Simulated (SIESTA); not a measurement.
## HfZrCN: 5 runs along one coordinate

System: HfZrCN (R3m, 4 atoms in the cell).
Method: Kohn-Sham DFT of a periodic cell, PBEsol, PseudoDojo 0.4 standard, converted to PSML, no spin polarisation (SIESTA 5.4.2).

The 5 runs differ only in the geometry, by an even scaling of the cell at fixed fractional positions. The structure derives from a Materials Project entry.

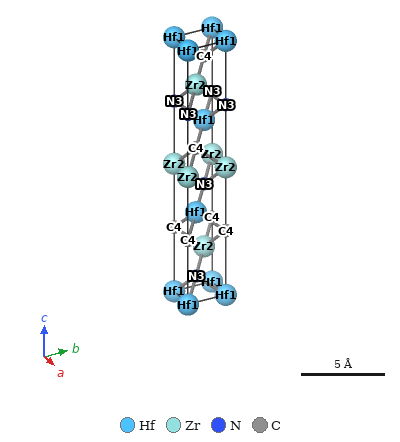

Figure 1. The structure of run 3 (ball-and-stick view of the cell 3 times as large as that of the calculation, set on its symmetry axes, seen slightly off an axis; atoms are numbered from 1 in the order of the input). An atom can appear more than once, as a periodic image.

### Input of run 3
```
SystemName                      HfZrCN
SystemLabel                     HfZrCN
NumberOfSpecies                 4
NumberOfAtoms                   4
%block ChemicalSpeciesLabel
  1  72 Hf
  2  40 Zr
  3   7 N
  4   6 C
%endblock ChemicalSpeciesLabel

LatticeConstant                 1.0 Ang
%block LatticeVectors
     1.6266161789     0.9391272888     5.3256400952
    -1.6266161789     0.9391272888     5.3256400952
     0.0000000000    -1.8782545776     5.3256400952
%endblock LatticeVectors
AtomicCoordinatesFormat         Fractional
%block AtomicCoordinatesAndAtomicSpecies
     0.0009570000     0.0009570000     0.0009570000  1  Hf
     0.4987010000     0.4987010000     0.4987010000  2  Zr
     0.2524000000     0.2524000000     0.2524000000  3  N
     0.7479410000     0.7479410000     0.7479410000  4  C
%endblock AtomicCoordinatesAndAtomicSpecies

%block kgrid.MonkhorstPack
    9   0   0  0.0
    0   9   0  0.0
    0   0   9  0.0
%endblock kgrid.MonkhorstPack
XC.Functional                   GGA
XC.Authors                      PBEsol
PAO.BasisSize                   DZP
PAO.EnergyShift                 0.003 Ry
Mesh.Cutoff                     800 Ry
OccupationFunction              FD
ElectronicTemperature           0.05 eV
MaxSCFIterations                120
SCF.MustConverge                false
SCF.Mixer.Method                Pulay
SCF.Mixer.Weight                0.25
SCF.Mixer.History               8
SCF.DM.Tolerance                5.0e-05
SCF.H.Tolerance                 1.0e-03 eV
WriteForces                     true
Charge.Mulliken                 end
%block PAO.Basis
  Hf 5
  n=5 0 2
    3.241 0.000
  n=6 0 2
    8.114 0.000
  n=5 1 2
    3.929 0.000
  n=6 1 1
    8.114
  n=5 2 2
    7.842 0.000
  Zr 5
  n=4 0 2
    3.497 0.000
  n=5 0 2
    8.986 0.000
  n=4 1 2
    4.065 0.000
  n=5 1 1
    8.986
  n=4 2 2
    7.326 0.000
%endblock PAO.Basis
```

Command:
```bash
siesta < HfZrCN.fdf > HfZrCN.out 2>&1
```

Lattice vectors (Å) and fractional positions of run 3:
```
   1.626616    0.939127    5.325640
  -1.626616    0.939127    5.325640
   0.000000   -1.878255    5.325640
Hf  0.000957  0.000957  0.000957
Zr  0.498701  0.498701  0.498701
N   0.252400  0.252400  0.252400
C   0.747941  0.747941  0.747941
```

Run 2 differs from it as follows:
```diff
-     1.6266161789     0.9391272888     5.3256400952
-    -1.6266161789     0.9391272888     5.3256400952
-     0.0000000000    -1.8782545776     5.3256400952
+     1.6154746226     0.9326947082     5.2891619634
+    -1.6154746226     0.9326947082     5.2891619634
+     0.0000000000    -1.8653894165     5.2891619634
```

### Results, with one run withheld

```csv
run,volume per atom (Å³),"free energy per atom, from the lowest run given (meV)",pressure (GPa)
1,11.705,18.29,11.97
2,11.954,?,?
3,12.203,0.00,0.24
4,12.452,3.59,−4.74
5,12.701,14.54,−9.26
```

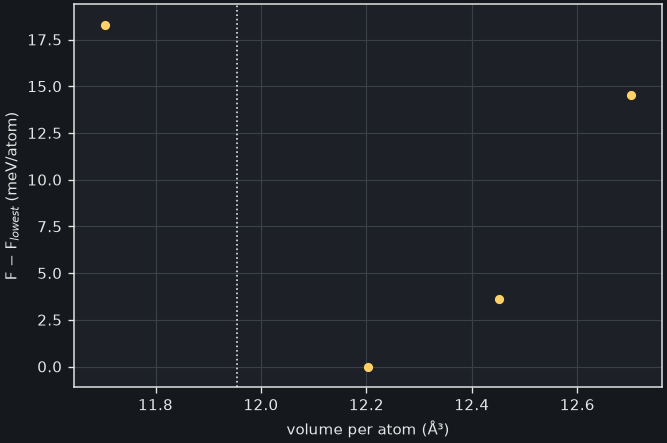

Figure 2. Free energy per atom of the runs given; the dotted line marks run 2.

What should run 2 give?

A quadratic polynomial in V^(−2/3) (the Birch–Murnaghan form), fitted to the 4 runs given, misses them by at most 0.01 meV per atom. With x = V^(−2/3) − 0.18812 Å⁻², it reads F = 0.11011 − 526.3 x + 6.196e+05 x² (meV per atom). At run 2 it gives 4.62 meV per atom, and the run itself gives 4.58. The slope of the fit gives a pressure −dF/dV of 5.78 GPa there, and the run prints 5.79 GPa. The fit has its minimum at 12.215 Å³ per atom, where V d²F/dV² gives 257 GPa. Cell shape and fractional positions are held, so this is the stiffness under even scaling; the relaxed bulk modulus wasn't computed.

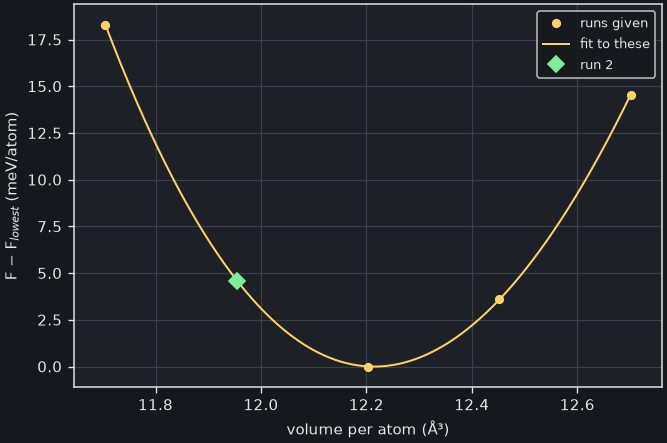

Figure 3. The fit and the withheld run.

### Some lines of the output (run 2)
```
[...]
outcell: Cell volume (Ang**3)        :     47.8165
stepf: Fermi-Dirac step function
siesta: Etot    =     -3350.666929
siesta: FreeEng =     -3350.675957
        iscf     Eharris(eV)        E_KS(eV)     FreeEng(eV)     dDmax    Ef(eV) dHmax(eV)
siesta: E_KS(eV) =            -3360.6974
siesta: E_KS - E_eggbox =     -3360.6974
siesta: Etot    =     -3360.697427
siesta: FreeEng =     -3360.707650
siesta:         Fermi =      -6.124801
siesta: Cell volume =         47.816498 Ang**3
    Orbital volume contribution        =           4.337158 eV
```

Notes: Points of doubt noted for this run: mulliken charges of long orbitals. Spin–orbit coupling is left out, which matters for Hf. The cell holds an odd number of electrons but the run has no spin polarisation, so a band is left half filled. With a small basis of atomic orbitals these values can differ much from converged plane-wave results.

Timing: 5 timed runs behind this (PBEsol single point; inputs of 4 atoms) took 6.5 to 7.1 min of wall time each (median 6.7 min), on one thread of Intel Xeon 6975P-C (Granite Rapids). The hosts were shared with other jobs.
